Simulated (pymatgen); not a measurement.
# Ca₂In: X-ray and neutron lines compared

Ca₂In, orthorhombic, space group Pnma (No. 62), a = 7.275 Å, b = 5.371 Å and c = 9.990 Å. Both patterns were computed from this one structure by kinematic theory, for Fe Kα radiation (1.9373 Å) and neutrons of 1.909 Å (nuclear scattering alone). The axis Q = 4π sin θ/λ doesn’t depend on the wavelength, so lines of the same planes stand at the same place.

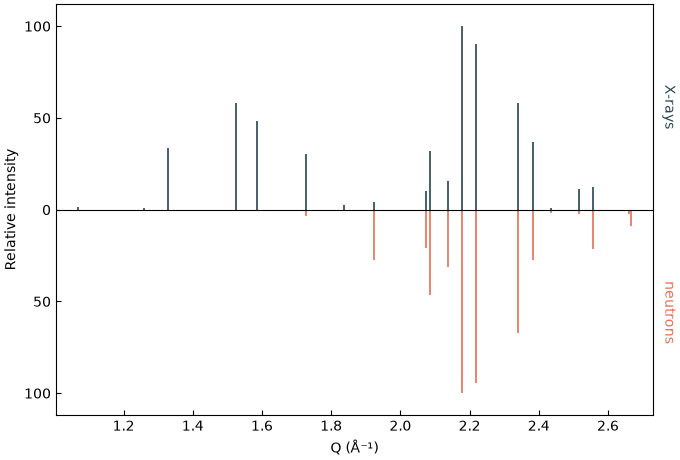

(211), at d = 2.884 Å, is the strongest line with both in the range shown. (111) goes from 48 % with X-rays to 1 % with neutrons. X-rays scatter from electrons, so In with 49 of them outweighs Ca with 20, and the atoms' scattering falls off towards high Q. Neutrons scatter from nuclei, without such a fall-off, and with scattering lengths that have nothing to do with the number of electrons: 4.1 fm for In and 4.7 fm for Ca. The X-ray pattern was computed with the atoms at rest, the neutron pattern with B factors of 0.7 to 0.8 Å². Both patterns are scaled to their strongest line in the range shown; lines under about 0.5 % are missing.

Wall times of the underlying runs (pymatgen, Ca2In), all on 1 thread of Arm Neoverse V1, shared host:

| run | wall time |
| --- | --- |
| X-ray powder pattern | 1.9 s |
| neutron powder pattern | 1.5 s |
